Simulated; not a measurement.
**RbB2Ru: what a guessed cell relaxes into**

The task: take a trial cell of RbB2Ru to zero force and stress.

Program: an electronic-structure code. Level of theory: DFT PBE, scalar-relativistic, plane waves, PAW. These are calculated values, not measurements.

## 1. Starting point

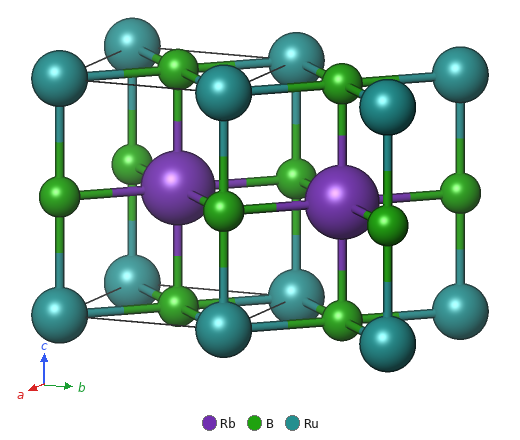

Start, viewed slightly off an axis; rubidium purple, boron green, ruthenium teal. 1×2×1 cells are drawn. Atoms on the faces are drawn again on the opposite ones.

Structure file:

```
Rb B Ru
1.0
     3.77553    0.00000    0.00000
     0.00000    3.77553    0.00000
     0.00000    0.00000    5.08164
Rb B Ru
1 2 1
Cartesian
  1.8878 1.8878 2.5408
  0.0000 0.0000 2.5408
  1.8878 1.8878 0.0000
  0.0000 0.0000 0.0000
```

The cell is invented: species swapped into a database cell of NaLaS2 (P4/mmm, No. 123), with Ru on the Na sites, Rb on the La sites and B on the S sites. Lengths come from tabulated atomic sizes and are only a guess.

## 2. A first look at the guess

Contents of input.yaml:

```yaml
crystal:
  lattice:
    - [3.77552628, 0.0, 0.0]
    - [0.0, 3.77552628, 0.0]
    - [0.0, 0.0, 5.08164209]
  atoms:
    - { symbol: Rb, position: [0.5, 0.5, 0.5] }
    - { symbol: B, position: [0.0, 0.0, 0.5] }
    - { symbol: B, position: [0.5, 0.5, 0.0] }
    - { symbol: Ru, position: [0.0, 0.0, 0.0] }
basis:
  ecutwfc: 420
kpoints:
  mp_grid: { grid: [4, 4, 4] }
hamiltonian:
  xc: pbe
scf:
  occupations: { method: gaussian, width: 0.1 }
  lower_state_search: "off"
output:
  forces: true
  stress: true
  eigenvalues: true
```

Command:

```bash
dft run input.yaml --threads 1 --pin off --max-ram 2560MiB --backend cpu --events-out ev --progress --plain --runs-dir out
```

Output, shortened:

```text
[...]
SCF converged after 6 iterations
Free energy (F): -9449.619876 eV
[...]
E sigma→0 (E₀):  -9449.603129 eV
Entropy (-TS):   -0.033494 eV (-8.374 meV/atom)
Fermi energy:    8.595187 eV
[...]
--- Forces (eV/Å), atoms counted from 1 ---
  atom   1  Rb     0.00000000    -0.00000000     0.00000000
  atom   2  B      0.00000000     0.00000000     0.00000000
  atom   3  B      0.00000000    -0.00000000     0.00000000
  atom   4  Ru     0.00000000    -0.00000000     0.00000000
[...]
--- Stress (GPa, compression-positive) ---
      -10.614609       0.000000       0.000000
        0.000000     -10.614609       0.000000
        0.000000       0.000000     -11.533453
  P = ⅓ Tr σ = -10.9209 GPa (-109.209 kbar)
--- Band table (eV; the first three rows and the last of 18) ---
  k-point 0: bands = ["-63.6025", "-33.5998", "-33.5998", "-33.4440", "-18.0630", "-2.7355", "-2.1124", "-2.1124", "1.2589", "2.7001", "6.9467", "7.8899", "7.9022", "7.9022", "8.4013", "9.1627", "9.8647", "9.8647", "11.0174", "11.0174"]
[...]
```

Wall time 1.3 s (1 thread of Arm Neoverse V2, shared host); peak memory 0.32 GiB.

From the probe: pressure -10.9 GPa, largest force 0.00 eV/Å, gap on this mesh none (metal). A cheap, loose relaxation comes first.

## 3. Rough relaxation on the coarse mesh

input.yaml, as its differences from that of step 2:

```diff
@@ -23 +23,6 @@
   eigenvalues: true
+relax:
+  adjacent_minimum: "off"
+  f_tol: 0.04
+  max_steps: 70
+  cell: { stress_tol: 0.4 }
```

Command:

```bash
dft run input.yaml --threads 1 --pin off --max-ram 2560MiB --backend cpu --events-out ev --progress --plain --runs-dir out
```

Output:

```text
Warning: RAYON_NUM_THREADS=1 ignored (pool sized by the plan → 1); use --threads N
Engine: dft, aarch64-unknown-linux-gnu
Pseudopotentials: kind: paw
Pseudopotential: Rb, paw, valence charge 9, recommended cutoff 420 eV (normal), Rb.paw
Pseudopotential: B, paw, valence charge 3, recommended cutoff 420 eV (normal), B.paw
Pseudopotential: Ru, paw, valence charge 16, recommended cutoff 420 eV (normal), Ru.paw
Functional definition: PBE
  parameter kappa = 0.804
  parameter beta = 0.06672455060314922
  exchange = pbe_x(kappa = kappa, mu = beta*pi^2/3)
  correlation = pbe_c(beta = beta)
Crystal: 4 atoms, lattice volume = 72.437 Å³
Basis set: ecut = 420 eV, 1417 PW (Γ), exchange–correlation on 54×54×72 points (8 copies of the dense FFT grid, shifted against one another)
Bands: 20, of which v1, the nominal top of the filled ones, is band 16 counted from 1 (15 counted from 0)
Symmetry: 16 space group operations
Space group: P4/mmm (ITA 123), of the structure as read, at distance tolerance 4.2e-5 Å
k-points: 18 of 64
Non-local potential: Rb, projectors of the file, l = 0: 3, l = 1: 2, l = 2: 2
Non-local potential: B, projectors of the file, l = 0: 2, l = 1: 2, l = 2: 1
Non-local potential: Ru, projectors of the file, l = 0: 3, l = 1: 2, l = 2: 2, l = 3: 1
PAW form: soft (Blöchl's): semilocal exchange-correlation on the pseudo side does not see the compensation charge
PAW one-centre angular grid: Rb, 110 points (default); XC on 64 Gauss nodes
PAW one-centre angular grid: B, 110 points (default); XC on 64 Gauss nodes
PAW one-centre angular grid: Ru, 590 points (default); XC on 64 Gauss nodes
Initial density: superposition of atomic densities (neutral atoms: chi_scale 0, normalization atom), corrected by the library's trained network
Initial wavefunctions: pseudopotential atomic-orbital guess
Functional: x = pbe(κ = 0.804, μ = 0.2195149727645171), c = pbe(β = 0.06672455060314922)
SCF iter   1: F=—  HF=-9449.622521 eV  |F-HF|=—  |Δ(HF+E_count)|=         —  Δρ=6.65e-3  dr2=1.69e-2  ethr=1.77e-3  ⟨swp⟩=6.1  Hψ=1783  notcnv=0
preconditioner: auto → Kerker (q_TF=auto, 2.368 Å⁻¹)  [metal: Δε(μ)=0.028 eV  Ē_g=6.495 eV  σ=0.100 eV  W_gap=0.16  n_scr=18 (ndim 8)  ℏωp=20.0 eV  f_vac=0.000  D(μ)=6.54/eV (n_scr^D=82)]
SCF iter   2: F=—  HF=-9449.620528 eV  |F-HF|=—  |Δ(HF+E_count)|=   1.99e-3  Δρ=2.96e-3  dr2=5.38e-3  ethr=5.46e-5  ⟨swp⟩=1.4  Hψ=512  notcnv=0  defer=1
SCF iter   3: F=—  HF=-9449.619838 eV  |F-HF|=—  |Δ(HF+E_count)|=   6.90e-4  Δρ=8.13e-4  dr2=3.98e-4  ethr=1.73e-5  ⟨swp⟩=2.2  Hψ=455  notcnv=0  defer=1
SCF iter   4: F=—  HF=-9449.619829 eV  |F-HF|=—  |Δ(HF+E_count)|=   8.45e-6  Δρ=1.45e-4  dr2=1.44e-5  ethr=1.28e-6  ⟨swp⟩=2.3  Hψ=528  notcnv=0  defer=1
SCF iter   5: F=—  HF=-9449.619876 eV  |F-HF|=—  |Δ(HF+E_count)|=   4.68e-5  Δρ=2.50e-5  dr2=4.87e-7  ethr=4.65e-8  ⟨swp⟩=2.5  Hψ=590  notcnv=0  defer=1
SCF iter   6: F=-9449.619876 eV  HF=-9449.619876 eV  |F-HF|=1.90e-8  |Δ(HF+E_count)|=   2.12e-7  Δρ=8.46e-6  dr2=5.99e-8  ethr=3.23e-10  ⟨swp⟩=6.0  Hψ=1596  notcnv=0
SCF 1 converged in 6 iterations: F = -9449.619876 eV  dr2 = 5.99e-8
relax step   1: F+E_penalty+E_count = -9449.61987630 eV  Δ(F+E_penalty+E_count) = +0.000e0 eV  max|allowed force component| = 2.465e-30 eV/Å  Δτ_max = 0.0000 Å  P = -10.921 GPa  Ω = 72.437 Å³  (6 SCF iters, dr2 threshold 1.00e-7 eV, accepted)
Crystal: 4 atoms, lattice volume = 62.654 Å³
Basis set: ecut = 420 eV, 1209 PW (Γ), exchange–correlation on 54×54×72 points (8 copies of the dense FFT grid, shifted against one another)
Initial density: handed on by an earlier stage of this run
Initial wavefunctions: those handed on with the density
SCF iter   1: F=—  HF=-9450.560897 eV  |F-HF|=—  |Δ(HF+E_count)|=         —  Δρ=6.50e-2  dr2=5.39e0  ethr=3.10e-3  ⟨swp⟩=5.9  Hψ=1747  notcnv=0
preconditioner: auto → Kerker (q_TF=auto, 2.426 Å⁻¹)  [metal: Δε(μ)=0.063 eV  Ē_g=6.997 eV  σ=0.100 eV  W_gap=0.33  n_scr=14 (ndim 8)  ℏωp=21.5 eV  f_vac=0.000  D(μ)=1.80/eV (n_scr^D=14)]
SCF iter   2: F=—  HF=-9450.187667 eV  |F-HF|=—  |Δ(HF+E_count)|=   3.73e-1  Δρ=2.17e-2  dr2=6.98e-1  ethr=3.10e-3  ⟨swp⟩=2.0  Hψ=565  notcnv=0  defer=1
SCF iter   3: F=—  HF=-9450.138459 eV  |F-HF|=—  |Δ(HF+E_count)|=   4.92e-2  Δρ=8.78e-3  dr2=2.19e-2  ethr=2.25e-3  ⟨swp⟩=1.3  Hψ=367  notcnv=0  defer=2
SCF iter   4: F=—  HF=-9450.137293 eV  |F-HF|=—  |Δ(HF+E_count)|=   1.17e-3  Δρ=4.59e-3  dr2=2.37e-2  ethr=7.08e-5  ⟨swp⟩=2.2  Hψ=757  notcnv=0  defer=2
SCF iter   5: F=—  HF=-9450.135789 eV  |F-HF|=—  |Δ(HF+E_count)|=   1.50e-3  Δρ=4.87e-4  dr2=2.15e-4  ethr=7.08e-5  ⟨swp⟩=1.0  Hψ=374  notcnv=0  defer=2
SCF iter   6: F=—  HF=-9450.135790 eV  |F-HF|=—  |Δ(HF+E_count)|=   1.39e-6  Δρ=9.85e-5  dr2=7.42e-6  ethr=6.95e-7  ⟨swp⟩=1.4  Hψ=368  notcnv=0  defer=2
SCF iter   7: F=—  HF=-9450.135790 eV  |F-HF|=—  |Δ(HF+E_count)|=   1.42e-7  Δρ=2.55e-5  dr2=8.78e-7  ethr=2.39e-8  ⟨swp⟩=2.1  Hψ=529  notcnv=0  defer=2
SCF iter   8: F=-9450.135790 eV  HF=-9450.135790 eV  |F-HF|=3.55e-8  |Δ(HF+E_count)|=   2.33e-8  Δρ=7.59e-6  dr2=4.62e-8  ethr=1.29e-9  ⟨swp⟩=5.8  Hψ=1496  notcnv=0
SCF 2 converged in 8 iterations: F = -9450.135790 eV  dr2 = 4.62e-8
relax step   2: F+E_penalty+E_count = -9450.13578977 eV  Δ(F+E_penalty+E_count) = -5.159e-1 eV  max|allowed force component| = 1.183e-30 eV/Å  Δτ_max = 0.0000 Å  P = -4.877 GPa  Ω = 62.654 Å³  energy of the carried Pulay correction = +3.543e-3 eV  (8 SCF iters, dr2 threshold 4.00e-7 eV, accepted)
Crystal: 4 atoms, lattice volume = 55.770 Å³
Basis set: ecut = 420 eV, 1061 PW (Γ), exchange–correlation on 54×54×72 points (8 copies of the dense FFT grid, shifted against one another)
SCF iter   1: F=—  HF=-9450.528602 eV  |F-HF|=—  |Δ(HF+E_count)|=         —  Δρ=5.25e-2  dr2=3.10e0  ethr=3.10e-3  ⟨swp⟩=6.4  Hψ=1878  notcnv=0
preconditioner: auto → none  [insulator: Δε(μ)=0.155 eV  Ē_g=7.524 eV  σ=0.100 eV  W_gap=0.68  n_scr=14 (ndim 8)  ℏωp=22.8 eV  f_vac=0.000  D(μ)=2.01/eV (n_scr^D=14)  ε∞_Penn≈10.2]
SCF iter   2: F=—  HF=-9450.237290 eV  |F-HF|=—  |Δ(HF+E_count)|=   2.91e-1  Δρ=9.44e-3  dr2=7.72e-2  ethr=3.10e-3  ⟨swp⟩=2.0  Hψ=562  notcnv=0  defer=1
SCF iter   3: F=—  HF=-9450.223681 eV  |F-HF|=—  |Δ(HF+E_count)|=   1.36e-2  Δρ=3.40e-3  dr2=8.41e-3  ethr=2.49e-4  ⟨swp⟩=2.0  Hψ=500  notcnv=0  defer=1
SCF iter   4: F=—  HF=-9450.222958 eV  |F-HF|=—  |Δ(HF+E_count)|=   7.24e-4  Δρ=8.88e-4  dr2=1.42e-4  ethr=2.71e-5  ⟨swp⟩=1.9  Hψ=418  notcnv=0  defer=1
SCF iter   5: F=—  HF=-9450.223000 eV  |F-HF|=—  |Δ(HF+E_count)|=   4.21e-5  Δρ=2.36e-4  dr2=3.75e-5  ethr=4.59e-7  ⟨swp⟩=2.1  Hψ=644  notcnv=0  defer=1
SCF iter   6: F=—  HF=-9450.223000 eV  |F-HF|=—  |Δ(HF+E_count)|=   1.92e-7  Δρ=8.92e-5  dr2=3.51e-6  ethr=1.21e-7  ⟨swp⟩=2.2  Hψ=424  notcnv=0  defer=1
SCF iter   7: F=-9450.223000 eV  HF=-9450.223000 eV  |F-HF|=5.43e-8  |Δ(HF+E_count)|=   9.41e-8  Δρ=1.40e-5  dr2=1.05e-7  ethr=1.29e-9  ⟨swp⟩=6.0  Hψ=1677  notcnv=0
SCF 3 converged in 7 iterations: F = -9450.223000 eV  dr2 = 1.05e-7
relax step   3: F+E_penalty+E_count = -9450.22300007 eV  Δ(F+E_penalty+E_count) = -8.721e-2 eV  max|allowed force component| = 1.726e-31 eV/Å  Δτ_max = 0.0000 Å  P = +3.483 GPa  Ω = 55.770 Å³  energy of the carried Pulay correction = +6.372e-3 eV  (7 SCF iters, dr2 threshold 4.00e-7 eV, accepted)
Crystal: 4 atoms, lattice volume = 57.706 Å³
Basis set: ecut = 420 eV, 1109 PW (Γ), exchange–correlation on 54×54×72 points (8 copies of the dense FFT grid, shifted against one another)
iter 1 solved again at ethr=9.79e-4 eV; its pass at ethr=3.10e-3 eV (dr2=3.04e-1 eV) is discarded
SCF iter   1: F=—  HF=-9450.270361 eV  |F-HF|=—  |Δ(HF+E_count)|=         —  Δρ=1.66e-2  dr2=3.04e-1  ethr=9.79e-4  ⟨swp⟩=1.1  Hψ=2265  notcnv=0
preconditioner: auto → Kerker (q_TF=auto, 2.460 Å⁻¹)  [metal: Δε(μ)=0.066 eV  Ē_g=7.427 eV  σ=0.100 eV  W_gap=0.35  n_scr=14 (ndim 8)  ℏωp=22.4 eV  f_vac=0.000  D(μ)=5.29/eV (n_scr^D=58)]
SCF iter   2: F=—  HF=-9450.253981 eV  |F-HF|=—  |Δ(HF+E_count)|=   1.64e-2  Δρ=6.14e-3  dr2=4.43e-2  ethr=9.79e-4  ⟨swp⟩=1.0  Hψ=360  notcnv=0
SCF iter   3: F=—  HF=-9450.250313 eV  |F-HF|=—  |Δ(HF+E_count)|=   3.67e-3  Δρ=2.37e-3  dr2=5.76e-3  ethr=1.43e-4  ⟨swp⟩=1.0  Hψ=360  notcnv=0
SCF iter   4: F=—  HF=-9450.249684 eV  |F-HF|=—  |Δ(HF+E_count)|=   6.29e-4  Δρ=3.77e-4  dr2=5.61e-5  ethr=1.86e-5  ⟨swp⟩=2.0  Hψ=416  notcnv=0
SCF iter   5: F=—  HF=-9450.249694 eV  |F-HF|=—  |Δ(HF+E_count)|=   1.03e-5  Δρ=1.88e-4  dr2=3.05e-5  ethr=1.81e-7  ⟨swp⟩=2.0  Hψ=553  notcnv=0
SCF iter   6: F=-9450.249692 eV  HF=-9450.249692 eV  |F-HF|=1.59e-7  |Δ(HF+E_count)|=   2.60e-6  Δρ=2.93e-5  dr2=3.39e-7  ethr=1.29e-9  ⟨swp⟩=5.1  Hψ=1841  notcnv=0
SCF 4 converged in 6 iterations: F = -9450.249692 eV  dr2 = 3.39e-7
relax step   4: F+E_penalty+E_count = -9450.24969161 eV  Δ(F+E_penalty+E_count) = -2.669e-2 eV  max|allowed force component| = 6.903e-31 eV/Å  Δτ_max = 0.0000 Å  P = +0.051 GPa  Ω = 57.706 Å³  energy of the carried Pulay correction = +5.556e-3 eV  (6 SCF iters, dr2 threshold 4.00e-7 eV, accepted)
Basis set: ecut = 420 eV, 1109 PW (Γ), exchange–correlation on 48×48×72 points (8 copies of the dense FFT grid, shifted against one another)
Initial wavefunctions: pseudopotential atomic-orbital guess (no wavefunctions were taken with the density)
iter 1 solved again at ethr=2.50e-6 eV; its pass at ethr=3.10e-3 eV (dr2=7.75e-4 eV) is discarded
SCF iter   1: F=—  HF=-9450.245884 eV  |F-HF|=—  |Δ(HF+E_count)|=         —  Δρ=4.06e-4  dr2=1.57e-5  ethr=2.50e-6  ⟨swp⟩=2.9  Hψ=2667  notcnv=0
preconditioner: auto → Kerker (q_TF=auto, 2.460 Å⁻¹)  [metal: Δε(μ)=0.069 eV  Ē_g=7.397 eV  σ=0.100 eV  W_gap=0.36  n_scr=14 (ndim 8)  ℏωp=22.4 eV  f_vac=0.000  D(μ)=3.87/eV (n_scr^D=36)]
SCF iter   2: F=—  HF=-9450.245946 eV  |F-HF|=—  |Δ(HF+E_count)|=   6.17e-5  Δρ=2.06e-4  dr2=3.09e-6  ethr=5.06e-8  ⟨swp⟩=2.4  Hψ=630  notcnv=0
SCF iter   3: F=—  HF=-9450.245954 eV  |F-HF|=—  |Δ(HF+E_count)|=   7.89e-6  Δρ=2.47e-5  dr2=6.17e-8  ethr=9.98e-9  ⟨swp⟩=2.0  Hψ=638  notcnv=0
SCF iter   4: F=—  HF=-9450.245954 eV  |F-HF|=—  |Δ(HF+E_count)|=   1.15e-7  Δρ=2.91e-6  dr2=2.86e-9  ethr=1.99e-10  ⟨swp⟩=2.1  Hψ=633  notcnv=0
iter 5 did not close the SCF: its close was put off for the readings that it lacked (scf_convergence_deferred on its scf_iter line)
SCF iter   5: F=-9450.245954 eV  HF=-9450.245954 eV  |F-HF|=1.16e-10  |Δ(HF+E_count)|=  6.33e-10  Δρ=9.28e-7  dr2=4.67e-10  ethr=9.24e-12  ⟨swp⟩=1.0  Hψ=360  notcnv=0
SCF iter   6: F=-9450.245954 eV  HF=-9450.245954 eV  |F-HF|=1.27e-11  |Δ(HF+E_count)|=  3.64e-12  Δρ=2.57e-7  dr2=3.73e-11  ethr=1.51e-12  ⟨swp⟩=2.1  Hψ=1098  notcnv=0
SCF 5 converged in 6 iterations: F = -9450.245954 eV  dr2 = 3.73e-11
relax step   5: F+E_penalty+E_count = -9450.24595382 eV  Δ(F+E_penalty+E_count) = +3.738e-3 eV  max|allowed force component| = 6.286e-31 eV/Å  Δτ_max = 0.0000 Å  P = +0.009 GPa  Ω = 57.706 Å³  stress off target by 5.94e-2 GPa  SCF on the basis re-selected at this cell (its energy is not comparable with the rows above)  (6 SCF iters)
basis re-selected at this cell: Δ(F+E_penalty+E_count) = +3.738e-3 eV, ΔP = -0.041 GPa vs the last step (what re-selecting the basis moved, of the pressure what is left beyond the Pulay correction that the steps carried, after the strain that the cell walked since its last selection, with what the two solves' SCF thresholds leave and, on support functions, any second-order correction that the steps lacked; it is no measure of the basis error at this ecutwfc). The dense FFT grid was sized anew with the basis: this SCF ran on 24×24×36 points, the steps before it on 27×27×36, so part of this shift can come from that change (see relax.cell in the input reference). This SCF's stress stands 5.94e-2 GPa from its target on what of the cell is left free (relax.cell.stress_tol is 4.00e-1 GPa) and its largest allowed force component is 6.29e-31 eV/Å (relax.f_tol is 4.00e-2 eV/Å): within both
SCF converged after 6 iterations
Free energy (F): -9450.245954 eV
Harris-Foulkes:  -9450.245954 eV  (|F-HF|=1.27e-11)
Internal energy: -9450.226591 eV  (E = F + TS)
E sigma→0 (E₀):  -9450.236273 eV
Entropy (-TS):   -0.019362 eV (-4.841 meV/atom)
Fermi energy:    11.810857 eV
--- Per-component energies (eV) ---
  E_band       = -201.513106
  E_kinetic    = 789.043176
  E_local      = -2385.172775  (includes V_loc(G=0)·N_el)
  E_nonlocal   = 545.764852
  E_hartree    = 779.596326
  E_xc         = -381.152396
  E_vxc        = -447.054294  (∫ρ·V_xc dr)
  E_paw        = -6235.525295  (= ΣΔE_a)
  E_vpaw       = -263.286342  (= ΣTr[D̂ρ^β])
  E_aug_tail   = -0.000182  (compensation charges beyond the density's cutoff)
  E_ewald      = -2562.780299
  E_smearing   = -0.019362  (= −TS)
  E_closure    = 0.000000  (closes the sum)
  Σ components = -9450.245954   (vs F -9450.245954, Δ=0.00e0)
--- Forces (eV/Å), atoms counted from 1 ---
  atom   1  Rb     0.00000000     0.00000000     0.00000000
  atom   2  B     -0.00000000     0.00000000     0.00000000
  atom   3  B      0.00000000     0.00000000     0.00000000
  atom   4  Ru    -0.00000000    -0.00000000     0.00000000
  max |Σ_I F_I| component: 1.48e-31 eV/Å
--- Stress (GPa, compression-positive) ---
        0.043786       0.000000       0.000000
        0.000000       0.043786       0.000000
        0.000000       0.000000      -0.059371
  P = ⅓ Tr σ = 0.0094 GPa (0.094 kbar)
--- Band table (eV; the first three rows and the last of 18) ---
  k-point 0: bands = ["-60.6955", "-30.7447", "-30.7447", "-30.4280", "-15.2735", "-0.0297", "0.8418", "0.8418", "3.6045", "5.4550", "9.1830", "10.7777", "10.8686", "10.8686", "11.7372", "12.4584", "13.3797", "13.3797", "14.9819", "15.0926"]
  k-point 1: bands = ["-60.6955", "-30.7447", "-30.7447", "-30.4281", "-15.2696", "-0.3564", "0.8415", "0.8415", "4.4603", "5.6804", "9.2204", "10.1004", "10.7824", "10.8777", "10.8777", "12.1949", "13.1335", "13.1335", "14.9905", "15.3107"]
  k-point 2: bands = ["-60.6955", "-30.7446", "-30.7446", "-30.4282", "-15.2657", "-0.6147", "0.8412", "0.8412", "5.6178", "5.7799", "9.0748", "9.2590", "10.7871", "10.8963", "10.8963", "11.0521", "12.8973", "12.8973", "14.8107", "15.5386"]
  k-point 17: bands = ["-60.6912", "-30.7829", "-30.7829", "-30.4208", "-14.8780", "-0.6610", "-0.6610", "0.1640", "5.8508", "6.4772", "9.0451", "9.8216", "9.8216", "10.2891", "10.2891", "11.7527", "12.1489", "13.8821", "14.8210", "15.7826"]
--- Relaxed structure (4 steps of the walk, 4 accepted, 1 SCFs on fresh bases) ---
  F+E_penalty+E_count = -9450.24595382 eV   max|allowed force component| = 6.286e-31 eV/Å   (the final SCF, on the basis selected at the relaxed cell)
  cell:  # Å, volume = 57.7061 Å³
    - [3.4218788381716876, 1.2210393695546622e-33, 0.0]
    - [1.2210393695546622e-33, 3.4218788381716876, 0.0]
    - [0.0, 0.0, 4.9282499775031035]
  atoms:
    - { symbol: Rb, position: [0.5, 0.5, 0.5] }
    - { symbol: B, position: [-1.5143861010019524e-35, 3.985226581584085e-37, 0.5] }
    - { symbol: B, position: [0.5, 0.5, 0.0] }
    - { symbol: Ru, position: [3.9055220499524045e-35, 5.1807945560593114e-36, 0.0] }
```

Wall time 7.4 s (1 thread of Arm Neoverse V2, shared host); peak memory 0.33 GiB.

Step by step:

| step | energy from step 1 (eV/cell) | largest force component (eV/Å) | pressure (GPa) | volume (Å³) |
| --- | --- | --- | --- | --- |
| 1 | 0.0000 | 0.0000 | -10.92 | 72.44 |
| 2 | -0.5159 | 0.0000 | -4.88 | 62.65 |
| 3 | -0.6031 | 0.0000 | 3.48 | 55.77 |
| 4 | -0.6298 | 0.0000 | 0.05 | 57.71 |
| 5 | -0.6261 | 0.0000 | 0.01 | 57.71 |

Step 1 is the start. Step 5 repeats the geometry before it on a plane-wave basis chosen anew for that cell, so its energy need not be comparable with the rows above.

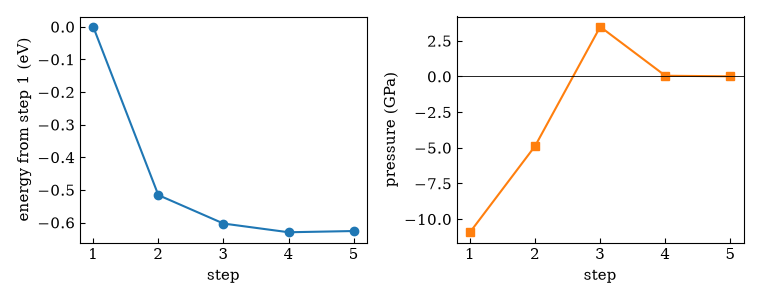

Energy and pressure along the relaxation.

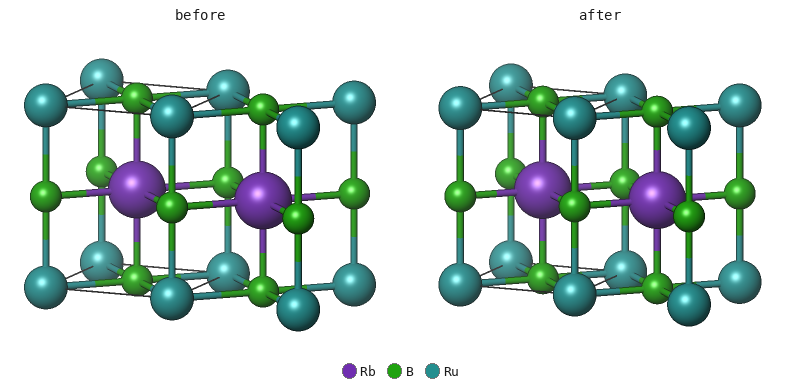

Before and after, at one scale.

|  | before | after | change |
| --- | --- | --- | --- |
| a (Å) | 3.776 | 3.422 | -9.4 % |
| b (Å) | 3.776 | 3.422 | -9.4 % |
| c (Å) | 5.082 | 4.928 | -3.0 % |
| volume (Å³/atom) | 18.11 | 14.43 | -20.3 % |
| shortest distance (Å) | 2.541 | 2.420 | -4.8 % |
| space group (0.01 Å) | P4/mmm | P4/mmm | same |

The run keeps the 16 symmetry operations of the start, so it could not have lowered the symmetry.

(Continued in part 2 of 2.)
